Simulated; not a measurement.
# Li2HfF6 (P-31m): least direct gap against volume

The cell of Li2HfF6 (P-31m) is scaled evenly and the response computed anew at each volume, on one mesh. The atoms keep their fractional positions.

The structure is trigonal, space group P-31m (No. 162). The conventional cell has a = 4.975 Å, b = 4.975 Å, c = 4.645 Å, α = 90.00°, β = 90.00°, γ = 120.00°. Around Hf on site a lie 6 F at 2.02 Å. Around F on site k lie 1 Hf at 2.02 Å and 2 Li at 2.02 Å. Around Li on site d lie 6 F at 2.02 Å.

Method: r2SCAN, independent particles, k-mesh 6×6×5 with interpolation inside its cells, Gaussian parameter 0.1 eV.

Launch of the response step: `dft run input.yaml --threads 4 --pin off --max-ram 8192MiB --backend cpu --events-out ev --progress --plain --runs-dir out`. The series took 16.7 min in all, on 4 threads of AMD EPYC (Zen 3), with other jobs on the host.

| V/V₀ | V (Å³, primitive cell) | least direct gap (eV) |
| --- | --- | --- |
| 0.94 | 93.58 | 8.813 |
| 0.96 | 95.57 | 8.665 |
| 0.98 | 97.56 | 8.520 |
| 1.00 | 99.55 | 8.378 |
| 1.02 | 101.54 | 8.239 |
| 1.04 | 103.54 | ? |
| 1.06 | 105.53 | 7.968 |

For small changes the quantity should be close to linear in ln V.

Working, on the rows shown:

| x = ln(V/V₀) | y = least direct gap |
| --- | --- |
| -0.0618754 | 8.813 |
| -0.040822 | 8.665 |
| -0.0202027 | 8.52 |
| 0 | 8.378 |
| 0.0198026 | 8.239 |
| 0.0582689 | 7.968 |

Means: x̄ = -0.0074714, ȳ = 8.4305. Σ(x − x̄)(y − ȳ) = -0.06579, Σ(x − x̄)² = 0.009356. Slope = -0.06579 / 0.009356 = -7.032; intercept = ȳ − slope · x̄ = 8.378. The line misses the rows shown by at most 0.00029 eV.

Problem. Fill in the last column of the withheld row.

Solution. At x = 0.039221 the line gives y = 8.1022 eV. The run gave 8.102 eV, so the interpolation holds to the digits printed.

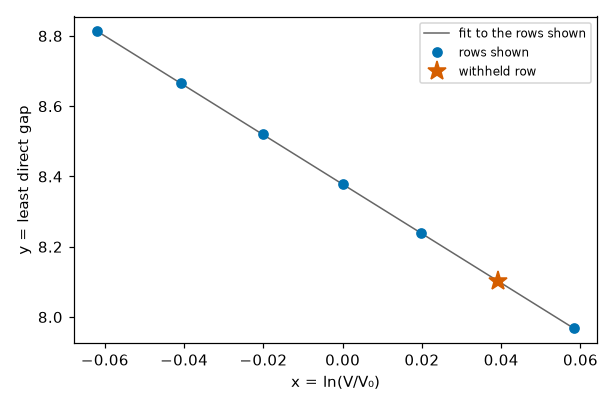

Between the rows on either side of x = 0 the slope is (8.239 − 8.52) / (0.019803 − (-0.020203)) = -7.024. That is a volume deformation potential of -7.0 eV: the least direct gap on this mesh widens by 70 meV for each per cent of compression. r2SCAN gaps are as a rule too small. Spin-orbit coupling is left out.
